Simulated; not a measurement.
# Which axis? Three views of WCl₆

WCl₆ in the trigonal space group R3̄, a = 6.235 Å and c = 16.955 Å. This is the relaxed structure, by PBEsol.

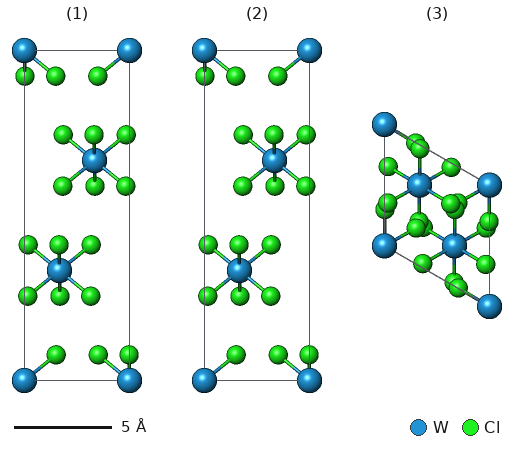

## Exercises

1. Which panel looks down c?

## Answers

1. Panel (3). Down c the outline of a hexagonal cell is a rhombus with angles of 60° and 120°, 6.24 Å on a side. The other two show rectangles of 5.40 by 16.96 Å, since a and b make an angle of 120° and so one of them is seen foreshortened.

The run says nothing on whether this crystal structure is the stable one.

The run (cell relaxation, PBEsol, WCl6, 7 atoms, k-mesh 5×5×5, cutoff 420 eV) took 13 s on 4 threads of Arm Neoverse N1, shared host.
